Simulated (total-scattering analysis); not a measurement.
# Cubic perovskite BaZrO₃ on heating

625 atoms of cubic perovskite BaZrO₃ were heated step by step at zero pressure. The method: classical molecular dynamics, Morse and Coulomb pair potential with partial charges (Pedone, Malavasi, Menziani, Cormack and Segre, J. Phys. Chem. B 110, 11780 (2006)). Each point is an average over 5.2 ps; the energy holds the mean potential energy and 3/2 kT of motion. The run at 2960 K is left out, neither a sound crystal nor a full liquid.

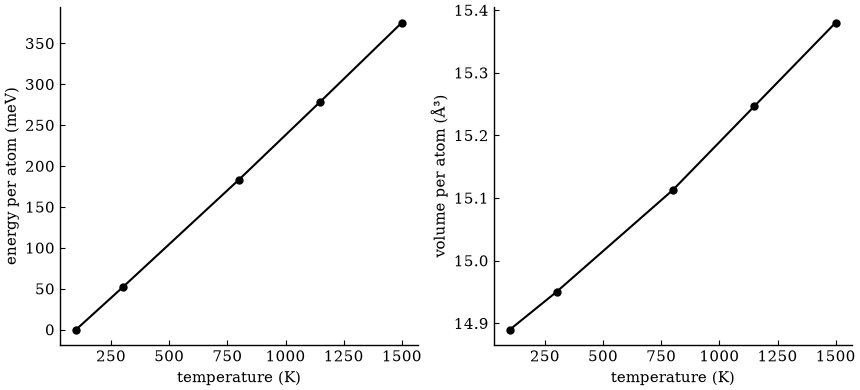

In the crystal the energy rises in a nearly straight line. Up to 800 K its slope is 3.04 k per atom (k is Boltzmann's constant). Classical mechanics gives 3 k for atoms on harmonic springs, half in motion and half in the springs: the rule of Dulong and Petit. Quantum effects, which this run leaves out, would lower it at low temperature. The volume per atom grows with it. A straight line up to 800 K means a linear expansion coefficient of 7.1 × 10⁻⁶ per K (a third of the relative slope of the volume). That is this potential's value, not a measured one. None of the runs shown melted in its few picoseconds. A small perfect crystal without a surface can be heated well beyond its melting point before it melts.

| T (K) | state | energy from the first point (meV/atom) | volume (Å³/atom) |
| --- | --- | --- | --- |
| 100 | crystal | 0.0 | 14.890 |
| 300 | crystal | 51.7 | 14.950 |
| 800 | crystal | 183.3 | 15.113 |
| 1150 | crystal | 278.7 | 15.246 |
| 1500 | crystal | 375.3 | 15.380 |

Values given without a source come from calculations.

Measured cost: 3 min on 1 thread of Arm Neoverse V1, shared host (LAMMPS, dynamics of 58033 steps in all, BaZrO3, 625 atoms).
